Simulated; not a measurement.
**MoNH (triplet): PBE, r2SCAN, PBE0, B3LYP, wB97M-V, B2PLYP over vertical spin and charge gaps, def2-TZVPP**

How well do these functionals follow the top wave-function level for MoNH (triplet) over vertical spin and charge gaps?

Program: an electronic-structure code, Gaussian basis. Level of theory: def2-TZVPP, all electrons in the functionals, frozen cores in the correlation of double hybrids and RPA. These are calculated values, not measurements.

The runs, in order: PBE, r2SCAN, PBE0, B3LYP, wB97M-V, B2PLYP, at charge 0, triplet; charge 0, singlet; charge 0, quintet; charge 1, doublet; charge 1, quartet.

7 further runs of the same task are left out: 1 for a known fault of the program, 6 set aside as unsound or not needed.

### 1 The geometry

The geometry is a PBE0/def2-TZVP stationary point (not a proven minimum). No spin-orbit coupling is included. Elements past krypton take def2 core potentials.

3 atoms, charge 0, spin multiplicity 3.

Atoms are counted from 1 here; the program's logs count them from 0.

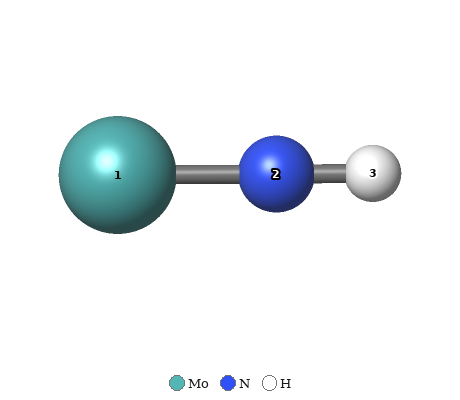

The geometry (molybdenum teal, nitrogen blue, hydrogen white); atoms are numbered from 1 in the order of the file.

As a file:

```xyz
3

Mo    0.0000    0.0000    1.4524
N     0.0000    0.0000   -0.2189
H     0.0000    0.0000   -1.2336
```

No dispersion term is added; wB97M-V holds VV10 nonlocal correlation. B3LYP takes the VWN-RPA correlation.

The geometry shown and the zero of energy belong to the point charge 0, triplet. The yardstick, UCCSD(T), and other wave-function levels (R restricted, U unrestricted, valence and pair active spaces) come from earlier runs.

### 2 PBE, charge 0, triplet

in.yaml

```yaml
crystal:
  periodic: [false, false, false]
  atoms:
    - {symbol: Mo, position_ang: [0.000000, 0.000000, 1.452433]}
    - {symbol: N, position_ang: [0.000000, 0.000000, -0.218867]}
    - {symbol: H, position_ang: [0.000000, 0.000000, -1.233567]}
basis:
  gaussian: {orbitals: def2-TZVPP}
magnetization: {spin_polarized: true, initial_magnetization: 2}
hamiltonian: {xc: {name: PBE}}
output: {orbitals: {seedname: orbitals}}
```

Run with:

```sh
$ dft run in.yaml --threads 2 --pin off --events-out ev --progress --plain --max-ram 24576MiB --backend cuda --devices 0, --max-vram 18GiB
```

Output, shortened:

```text
Functional definition: PBE
  name "PBE"
  cite "Perdew, Burke & Ernzerhof, Phys. Rev. Lett. 77, 3865 (1996) doi:10.1103/PhysRevLett.77.3865"
  parent pbe
[...]
513 factors; their error is unknown
[...]
mean field -3359.23738862 eV, -123.4496970589 hartree, gradient 5.0e-6 eV, S^2 2.069535; 12 other end points of the search recorded, 0 dependent functions left out
reference -3359.23742481 eV, -123.4496983890 hartree; 12, 10 occupied and 89, 91 virtual orbitals, 513 factors
Total energy: -3359.23742481 eV, -123.4496983890 hartree
```

Run time: 11 s. Hardware: 1 × H100 (card shared with other runs) with 2 threads of AMD EPYC 7R13, shared host; peak host memory 0.8 GiB.

From the report: ⟨S²⟩ of the determinant 2.070 (pure triplet: 2.00).

### 3 PBE, charge 0, singlet

Changes to in.yaml since step 2:

```diff
@@ -8,3 +8,3 @@
   gaussian: {orbitals: def2-TZVPP}
-magnetization: {spin_polarized: true, initial_magnetization: 2}
+magnetization: {spin_polarized: true, initial_magnetization: 0}
 hamiltonian: {xc: {name: PBE}}
```

Run with:

```sh
$ dft run in.yaml --threads 1 --pin off --events-out ev --progress --plain --max-ram 4096MiB --backend cpu
```

Output, shortened:

```text
Functional definition: PBE
  name "PBE"
  cite "Perdew, Burke & Ernzerhof, Phys. Rev. Lett. 77, 3865 (1996) doi:10.1103/PhysRevLett.77.3865"
  parent pbe
[...]
513 factors; their error is unknown
[...]
mean field -3358.97373067 eV, -123.4400078081 hartree, gradient 2.6e-5 eV, S^2 1.001286; 5 other end points of the search recorded, 0 dependent functions left out
reference -3358.97376640 eV, -123.4400091210 hartree; 11, 11 occupied and 90, 90 virtual orbitals, 513 factors
Total energy: -3358.97376640 eV, -123.4400091210 hartree
```

Run time: 23 s. Hardware: 1 thread of AMD EPYC 7R13, shared host.

From the report: ⟨S²⟩ of the determinant 1.001 (pure singlet: 0.00). The determinant is far from a pure spin state, so its energy mixes those of several spin states (harmless only where they are near-degenerate, as at dissociation).

From charge 0, triplet: +0.264 eV.

### 4 PBE, charge 0, quintet

Changes to in.yaml since step 3:

```diff
@@ -8,3 +8,3 @@
   gaussian: {orbitals: def2-TZVPP}
-magnetization: {spin_polarized: true, initial_magnetization: 0}
+magnetization: {spin_polarized: true, initial_magnetization: 4}
 hamiltonian: {xc: {name: PBE}}
```

Run with:

```sh
$ dft run in.yaml --threads 2 --pin off --events-out ev --progress --plain --max-ram 24576MiB --backend cuda --devices 0, --max-vram 18GiB
```

Output, shortened:

```text
Functional definition: PBE
  name "PBE"
  cite "Perdew, Burke & Ernzerhof, Phys. Rev. Lett. 77, 3865 (1996) doi:10.1103/PhysRevLett.77.3865"
  parent pbe
[...]
513 factors; their error is unknown
[...]
mean field -3359.05774526 eV, -123.4430952870 hartree, gradient 3.3e-5 eV, S^2 6.026837; 12 other end points of the search recorded, 0 dependent functions left out
reference -3359.05779034 eV, -123.4430969440 hartree; 13, 9 occupied and 88, 92 virtual orbitals, 513 factors
Total energy: -3359.05779034 eV, -123.4430969440 hartree
```

Run time: 11 s. Hardware: 1 × H100 (card shared with other runs) with 2 threads of AMD EPYC 7R13, shared host; peak host memory 0.79 GiB.

From the report: ⟨S²⟩ of the determinant 6.027 (pure quintet: 6.00).

From charge 0, triplet: +0.180 eV.

### 5 PBE, charge 1, doublet

Changes to in.yaml since step 4:

```diff
@@ -8,3 +8,4 @@
   gaussian: {orbitals: def2-TZVPP}
-magnetization: {spin_polarized: true, initial_magnetization: 4}
+total_charge: 1
+magnetization: {spin_polarized: true, initial_magnetization: 1}
 hamiltonian: {xc: {name: PBE}}
```

Same command.

Output, shortened:

```text
Functional definition: PBE
  name "PBE"
  cite "Perdew, Burke & Ernzerhof, Phys. Rev. Lett. 77, 3865 (1996) doi:10.1103/PhysRevLett.77.3865"
  parent pbe
[...]
513 factors; their error is unknown
[...]
mean field -3352.23739050 eV, -123.1924518727 hartree, gradient 1.9e-5 eV, S^2 1.697052; 10 other end points of the search recorded, 0 dependent functions left out
reference -3352.23742847 eV, -123.1924532680 hartree; 11, 10 occupied and 90, 91 virtual orbitals, 513 factors
Total energy: -3352.23742847 eV, -123.1924532680 hartree
```

Wall time 9 s (1 × H100 (card shared with other runs) with 2 threads of AMD EPYC 7R13, shared host); peak host memory 0.8 GiB.

From the report: ⟨S²⟩ of the determinant 1.697 (pure doublet: 0.75). The determinant is far from a pure spin state, so its energy mixes those of several spin states (harmless only where they are near-degenerate, as at dissociation).

From charge 0, triplet: +7.000 eV.

### 6 PBE, charge 1, quartet

Changes to in.yaml since step 5:

```diff
@@ -9,3 +9,3 @@
 total_charge: 1
-magnetization: {spin_polarized: true, initial_magnetization: 1}
+magnetization: {spin_polarized: true, initial_magnetization: 3}
 hamiltonian: {xc: {name: PBE}}
```

Same command.

Output, shortened:

```text
Functional definition: PBE
  name "PBE"
  cite "Perdew, Burke & Ernzerhof, Phys. Rev. Lett. 77, 3865 (1996) doi:10.1103/PhysRevLett.77.3865"
  parent pbe
[...]
513 factors; their error is unknown
[...]
mean field -3352.86709179 eV, -123.2155929685 hartree, gradient 2.4e-5 eV, S^2 3.804277; 3 other end points of the search recorded, 0 dependent functions left out
reference -3352.86713602 eV, -123.2155945939 hartree; 12, 9 occupied and 89, 92 virtual orbitals, 513 factors
Total energy: -3352.86713602 eV, -123.2155945939 hartree
```

It took 8 s on 1 × H100 (card shared with other runs) with 2 threads of AMD EPYC 7R13, shared host; peak host memory 0.79 GiB.

From the report: ⟨S²⟩ of the determinant 3.804 (pure quartet: 3.75).

From charge 0, triplet: +6.370 eV.

### 7 r2SCAN, charge 0, triplet

Changes to in.yaml since step 6:

```diff
@@ -8,5 +8,3 @@
   gaussian: {orbitals: def2-TZVPP}
-total_charge: 1
-magnetization: {spin_polarized: true, initial_magnetization: 3}
-hamiltonian: {xc: {name: PBE}}
-output: {orbitals: {seedname: orbitals}}
+magnetization: {spin_polarized: true, initial_magnetization: 2}
+hamiltonian: {xc: {name: r2SCAN}}
```

Launched as before.

Output, shortened:

```text
Functional definition: r2SCAN
  name "r2SCAN"
  cite "Furness, Kaplan, Ning, Perdew & Sun, J. Phys. Chem. Lett. 11, 8208 (2020) doi:10.1021/acs.jpclett.0c02405"
  cite "Furness, Kaplan, Ning, Perdew & Sun, J. Phys. Chem. Lett. 11, 9248 (2020) doi:10.1021/acs.jpclett.0c03077"
  parent r2scan
[...]
513 factors; their error is unknown
[...]
mean field -3360.15065374 eV, -123.4832589330 hartree, gradient 4.9e-6 eV, S^2 2.283183; 14 other end points of the search recorded, 0 dependent functions left out
reference -3360.15067635 eV, -123.4832597641 hartree; 12, 10 occupied and 89, 91 virtual orbitals, 513 factors
Total energy: -3360.15067635 eV, -123.4832597641 hartree
```

Run time: 12 s. Hardware: 1 × H100 (card shared with other runs) with 2 threads of AMD EPYC 7R13, shared host; peak host memory 0.83 GiB.

From the report: ⟨S²⟩ of the determinant 2.283 (pure triplet: 2.00).

### 8 r2SCAN, charge 0, singlet

Changes to in.yaml since step 7:

```diff
@@ -8,3 +8,4 @@
   gaussian: {orbitals: def2-TZVPP}
-magnetization: {spin_polarized: true, initial_magnetization: 2}
+magnetization: {spin_polarized: true, initial_magnetization: 0}
 hamiltonian: {xc: {name: r2SCAN}}
+output: {forces: true}
```

Run with:

```sh
$ dft run in.yaml --threads 1 --pin off --events-out ev --progress --plain --max-ram 4096MiB --backend cpu
```

Output:

```text
Functional definition: r2SCAN
  name "r2SCAN"
  cite "Furness, Kaplan, Ning, Perdew & Sun, J. Phys. Chem. Lett. 11, 8208 (2020) doi:10.1021/acs.jpclett.0c02405"
  cite "Furness, Kaplan, Ning, Perdew & Sun, J. Phys. Chem. Lett. 11, 9248 (2020) doi:10.1021/acs.jpclett.0c03077"
  parent r2scan
  parameter k0 = 0.174
  parameter k1 = 0.065
  parameter a1 = 4.9479
  exchange = r2scan_x(k0 = k0, k1 = k1, a1 = a1)
  correlation = r2scan_c
513 factors; their error is unknown
mean field evaluation 1: about -3346.0531 eV, gradient 5.3e1 eV
mean field evaluation 2: about -3252.1401 eV, gradient 1.3e2 eV
mean field evaluation 4: about -3335.7225 eV, gradient 7.6e1 eV
mean field evaluation 8: about -3359.0237 eV, gradient 2.8e-1 eV
mean field evaluation 16: about -3359.0110 eV, gradient 7.4e-5 eV
mean field evaluation 32: about -3359.9873 eV, gradient 1.7e-5 eV
mean field evaluation 64: about -3359.3739 eV, gradient 5.4e0 eV
mean field evaluation 96: about -3359.9871 eV, gradient 2.9e-3 eV
mean field evaluation 128: about -3359.9871 eV, gradient 9.0e-6 eV
mean field evaluation 160: about -3359.5382 eV, gradient 6.1e-1 eV
mean field evaluation 192: about -3359.2270 eV, gradient 7.1e-1 eV
mean field evaluation 224: about -3359.9287 eV, gradient 7.0e-1 eV
mean field -3359.98728862 eV, -123.4772553755 hartree, gradient 2.7e-6 eV, S^2 1.003178; 19 other end points of the search recorded, 0 dependent functions left out
the calculation of the forces begins
reference -3359.98731217 eV, -123.4772562412 hartree; 11, 11 occupied and 90, 90 virtual orbitals, 513 factors
Total energy: -3359.98731217 eV, -123.4772562412 hartree
Atom 0 at     0.000000     0.000000     1.452433 Å, force    -0.000000     0.000000    -0.073986 eV/Å
Atom 1 at     0.000000     0.000000    -0.218867 Å, force    -0.000000    -0.000000     0.126421 eV/Å
Atom 2 at     0.000000     0.000000    -1.233567 Å, force     0.000000     0.000000    -0.052435 eV/Å
Dipole moment:     0.000000    -0.000000     0.052642 e Å
```

Run time: 76 s. Hardware: 1 thread of AMD EPYC 7R13, shared host; peak memory 0.28 GiB.

From the report: ⟨S²⟩ of the determinant 1.003 (pure singlet: 0.00). The determinant is far from a pure spin state, so its energy mixes those of several spin states (harmless only where they are near-degenerate, as at dissociation).

From charge 0, triplet: +0.163 eV.

### 9 r2SCAN, charge 0, quintet

Changes to in.yaml since step 8:

```diff
@@ -8,4 +8,3 @@
   gaussian: {orbitals: def2-TZVPP}
-magnetization: {spin_polarized: true, initial_magnetization: 0}
+magnetization: {spin_polarized: true, initial_magnetization: 4}
 hamiltonian: {xc: {name: r2SCAN}}
-output: {forces: true}
```

Run with:

```sh
$ dft run in.yaml --threads 2 --pin off --events-out ev --progress --plain --max-ram 24576MiB --backend cuda --devices 0, --max-vram 18GiB
```

Output, shortened:

```text
Functional definition: r2SCAN
  name "r2SCAN"
  cite "Furness, Kaplan, Ning, Perdew & Sun, J. Phys. Chem. Lett. 11, 8208 (2020) doi:10.1021/acs.jpclett.0c02405"
  cite "Furness, Kaplan, Ning, Perdew & Sun, J. Phys. Chem. Lett. 11, 9248 (2020) doi:10.1021/acs.jpclett.0c03077"
  parent r2scan
[...]
513 factors; their error is unknown
[...]
mean field -3360.31521966 eV, -123.4893066189 hartree, gradient 2.1e-5 eV, S^2 6.052081; 6 other end points of the search recorded, 0 dependent functions left out
reference -3360.31524394 eV, -123.4893075114 hartree; 13, 9 occupied and 88, 92 virtual orbitals, 513 factors
Total energy: -3360.31524394 eV, -123.4893075114 hartree
```

It took 12 s on 1 × H100 (card shared with other runs) with 2 threads of AMD EPYC 7R13, shared host; peak host memory 0.8 GiB.

From the report: ⟨S²⟩ of the determinant 6.052 (pure quintet: 6.00).

From charge 0, triplet: -0.165 eV.

### 10 r2SCAN, charge 1, doublet

Changes to in.yaml since step 9:

```diff
@@ -8,3 +8,4 @@
   gaussian: {orbitals: def2-TZVPP}
-magnetization: {spin_polarized: true, initial_magnetization: 4}
+total_charge: 1
+magnetization: {spin_polarized: true, initial_magnetization: 1}
 hamiltonian: {xc: {name: r2SCAN}}
```

Launched as before.

Output, shortened:

```text
Functional definition: r2SCAN
  name "r2SCAN"
  cite "Furness, Kaplan, Ning, Perdew & Sun, J. Phys. Chem. Lett. 11, 8208 (2020) doi:10.1021/acs.jpclett.0c02405"
  cite "Furness, Kaplan, Ning, Perdew & Sun, J. Phys. Chem. Lett. 11, 9248 (2020) doi:10.1021/acs.jpclett.0c03077"
  parent r2scan
[...]
513 factors; their error is unknown
[...]
mean field -3353.32678384 eV, -123.2324863396 hartree, gradient 4.4e-5 eV, S^2 1.734759; 3 other end points of the search recorded, 0 dependent functions left out
reference -3353.32679573 eV, -123.2324867764 hartree; 11, 10 occupied and 90, 91 virtual orbitals, 513 factors
Total energy: -3353.32679573 eV, -123.2324867764 hartree
```

It took 9 s on 1 × H100 (card shared with other runs) with 2 threads of AMD EPYC 7R13, shared host; peak host memory 0.82 GiB.

From the report: ⟨S²⟩ of the determinant 1.735 (pure doublet: 0.75). The determinant is far from a pure spin state, so its energy mixes those of several spin states (harmless only where they are near-degenerate, as at dissociation).

From charge 0, triplet: +6.824 eV.

### 11 r2SCAN, charge 1, quartet

Changes to in.yaml since step 10:

```diff
@@ -9,3 +9,4 @@
 total_charge: 1
-magnetization: {spin_polarized: true, initial_magnetization: 1}
+magnetization: {spin_polarized: true, initial_magnetization: 3}
 hamiltonian: {xc: {name: r2SCAN}}
+output: {forces: true}
```

The command is unchanged.

Output:

```text
Functional definition: r2SCAN
  name "r2SCAN"
  cite "Furness, Kaplan, Ning, Perdew & Sun, J. Phys. Chem. Lett. 11, 8208 (2020) doi:10.1021/acs.jpclett.0c02405"
  cite "Furness, Kaplan, Ning, Perdew & Sun, J. Phys. Chem. Lett. 11, 9248 (2020) doi:10.1021/acs.jpclett.0c03077"
  parent r2scan
  parameter k0 = 0.174
  parameter k1 = 0.065
  parameter a1 = 4.9479
  exchange = r2scan_x(k0 = k0, k1 = k1, a1 = a1)
  correlation = r2scan_c
513 factors; their error is unknown
mean field evaluation 1: about -3325.1101 eV, gradient 8.5e1 eV
mean field evaluation 2: about -3122.3780 eV, gradient 1.7e2 eV
mean field evaluation 4: about -3345.4319 eV, gradient 4.6e1 eV
mean field evaluation 8: about -3354.0544 eV, gradient 4.0e-1 eV
mean field evaluation 16: about -3354.0529 eV, gradient 2.8e-3 eV
mean field evaluation 32: about -3352.4856 eV, gradient 1.2e0 eV
mean field -3354.05294926 eV, -123.2591724264 hartree, gradient 6.2e-5 eV, S^2 3.869237; 2 other end points of the search recorded, 0 dependent functions left out
the calculation of the forces begins
reference -3354.05296244 eV, -123.2591729111 hartree; 12, 9 occupied and 89, 92 virtual orbitals, 513 factors
Total energy: -3354.05296244 eV, -123.2591729111 hartree
Atom 0 at     0.000000     0.000000     1.452433 Å, force     0.000000     0.000000     0.351518 eV/Å
Atom 1 at     0.000000     0.000000    -0.218867 Å, force    -0.000000    -0.000000     0.068894 eV/Å
Atom 2 at     0.000000     0.000000    -1.233567 Å, force     0.000000     0.000000    -0.420412 eV/Å
Dipole moment:     0.000000    -0.000000     0.240170 e Å
```

Wall time 12 s (1 × H100 (card shared with other runs) with 2 threads of AMD EPYC 7R13, shared host); peak host memory 0.81 GiB.

From the report: ⟨S²⟩ of the determinant 3.869 (pure quartet: 3.75).

From charge 0, triplet: +6.098 eV.

### 12 PBE0, charge 0, triplet

Changes to in.yaml since step 11:

```diff
@@ -8,5 +8,4 @@
   gaussian: {orbitals: def2-TZVPP}
-total_charge: 1
-magnetization: {spin_polarized: true, initial_magnetization: 3}
-hamiltonian: {xc: {name: r2SCAN}}
-output: {forces: true}
+magnetization: {spin_polarized: true, initial_magnetization: 2}
+hamiltonian: {xc: {name: PBE0}}
+output: {orbitals: {seedname: orbitals}}
```

Same command.

Output, shortened:

```text
Functional definition: PBE0
  name "PBE0"
  cite "Adamo & Barone, J. Chem. Phys. 110, 6158 (1999) doi:10.1063/1.478522"
  cite "Perdew, Burke & Ernzerhof, Phys. Rev. Lett. 77, 3865 (1996) doi:10.1103/PhysRevLett.77.3865"
  parent pbe
[...]
583 factors; their error is unknown
[...]
mean field -3357.94971528 eV, -123.4023759363 hartree, gradient 9.8e-6 eV, S^2 2.163080; 2 other end points of the search recorded, 0 dependent functions left out
reference -3357.94974238 eV, -123.4023769325 hartree; 12, 10 occupied and 89, 91 virtual orbitals, 583 factors
Total energy: -3357.94974238 eV, -123.4023769325 hartree
```

It took 10 s on 1 × H100 (card shared with other runs) with 2 threads of AMD EPYC 7R13, shared host; peak host memory 0.79 GiB.

From the report: ⟨S²⟩ of the determinant 2.163 (pure triplet: 2.00).

### 13 PBE0, charge 0, singlet

Changes to in.yaml since step 12:

```diff
@@ -8,4 +8,4 @@
   gaussian: {orbitals: def2-TZVPP}
-magnetization: {spin_polarized: true, initial_magnetization: 2}
+magnetization: {spin_polarized: true, initial_magnetization: 0}
 hamiltonian: {xc: {name: PBE0}}
-output: {orbitals: {seedname: orbitals}}
+output: {forces: true, orbitals: {seedname: orbitals}}
```

Run with:

```sh
$ dft run in.yaml --threads 1 --pin off --events-out ev --progress --plain --max-ram 4096MiB --backend cpu
```

Output, shortened:

```text
Functional definition: PBE0
  name "PBE0"
  cite "Adamo & Barone, J. Chem. Phys. 110, 6158 (1999) doi:10.1063/1.478522"
  cite "Perdew, Burke & Ernzerhof, Phys. Rev. Lett. 77, 3865 (1996) doi:10.1103/PhysRevLett.77.3865"
  parent pbe
[...]
583 factors; their error is unknown
[...]
mean field -3357.64417288 eV, -123.3911474603 hartree, gradient 5.3e-6 eV, S^2 1.002069; 9 other end points of the search recorded, 0 dependent functions left out
[...]
reference -3357.64419954 eV, -123.3911484399 hartree; 11, 11 occupied and 90, 90 virtual orbitals, 583 factors
Total energy: -3357.64419954 eV, -123.3911484399 hartree
Atom 0 at     0.000000     0.000000     1.452433 Å, force     0.000000     0.000000    -0.640576 eV/Å
Atom 1 at     0.000000     0.000000    -0.218867 Å, force    -0.000000    -0.000000     0.621417 eV/Å
Atom 2 at     0.000000     0.000000    -1.233567 Å, force     0.000000     0.000000     0.019160 eV/Å
Dipole moment:    -0.000000    -0.000000     0.098224 e Å
```

It took 21 s on 1 thread of AMD EPYC 7R13, shared host; peak memory 0.25 GiB.

From the report: ⟨S²⟩ of the determinant 1.002 (pure singlet: 0.00). The determinant is far from a pure spin state, so its energy mixes those of several spin states (harmless only where they are near-degenerate, as at dissociation).

From charge 0, triplet: +0.306 eV.

### 14 PBE0, charge 0, quintet

Changes to in.yaml since step 13:

```diff
@@ -8,4 +8,4 @@
   gaussian: {orbitals: def2-TZVPP}
-magnetization: {spin_polarized: true, initial_magnetization: 0}
+magnetization: {spin_polarized: true, initial_magnetization: 4}
 hamiltonian: {xc: {name: PBE0}}
-output: {forces: true, orbitals: {seedname: orbitals}}
+output: {orbitals: {seedname: orbitals}}
```

Run with:

```sh
$ dft run in.yaml --threads 2 --pin off --events-out ev --progress --plain --max-ram 24576MiB --backend cuda --devices 0, --max-vram 18GiB
```

Output, shortened:

```text
Functional definition: PBE0
  name "PBE0"
  cite "Adamo & Barone, J. Chem. Phys. 110, 6158 (1999) doi:10.1063/1.478522"
  cite "Perdew, Burke & Ernzerhof, Phys. Rev. Lett. 77, 3865 (1996) doi:10.1103/PhysRevLett.77.3865"
  parent pbe
[...]
583 factors; their error is unknown
[...]
mean field -3357.97858744 eV, -123.4034369688 hartree, gradient 3.2e-5 eV, S^2 6.046514; 1 other end points of the search recorded, 0 dependent functions left out
reference -3357.97862153 eV, -123.4034382214 hartree; 13, 9 occupied and 88, 92 virtual orbitals, 583 factors
Total energy: -3357.97862153 eV, -123.4034382214 hartree
```

It took 10 s on 1 × H100 (card shared with other runs) with 2 threads of AMD EPYC 7R13, shared host; peak host memory 0.8 GiB.

From the report: ⟨S²⟩ of the determinant 6.047 (pure quintet: 6.00).

From charge 0, triplet: -0.029 eV.

### 15 PBE0, charge 1, doublet

Changes to in.yaml since step 14:

```diff
@@ -8,3 +8,4 @@
   gaussian: {orbitals: def2-TZVPP}
-magnetization: {spin_polarized: true, initial_magnetization: 4}
+total_charge: 1
+magnetization: {spin_polarized: true, initial_magnetization: 1}
 hamiltonian: {xc: {name: PBE0}}
```

The command is unchanged.

Output, shortened:

```text
Functional definition: PBE0
  name "PBE0"
  cite "Adamo & Barone, J. Chem. Phys. 110, 6158 (1999) doi:10.1063/1.478522"
  cite "Perdew, Burke & Ernzerhof, Phys. Rev. Lett. 77, 3865 (1996) doi:10.1103/PhysRevLett.77.3865"
  parent pbe
[...]
583 factors; their error is unknown
[...]
mean field -3351.02130240 eV, -123.1477614593 hartree, gradient 1.3e-5 eV, S^2 1.682294; 4 other end points of the search recorded, 0 dependent functions left out
reference -3351.02132890 eV, -123.1477624332 hartree; 11, 10 occupied and 90, 91 virtual orbitals, 583 factors
Total energy: -3351.02132890 eV, -123.1477624332 hartree
```

Wall time 6.5 s (1 × H100 (card shared with other runs) with 2 threads of AMD EPYC 7R13, shared host); peak host memory 0.8 GiB.

From the report: ⟨S²⟩ of the determinant 1.682 (pure doublet: 0.75). The determinant is far from a pure spin state, so its energy mixes those of several spin states (harmless only where they are near-degenerate, as at dissociation).

From charge 0, triplet: +6.928 eV.

(Part 1 of 3 ends here.)
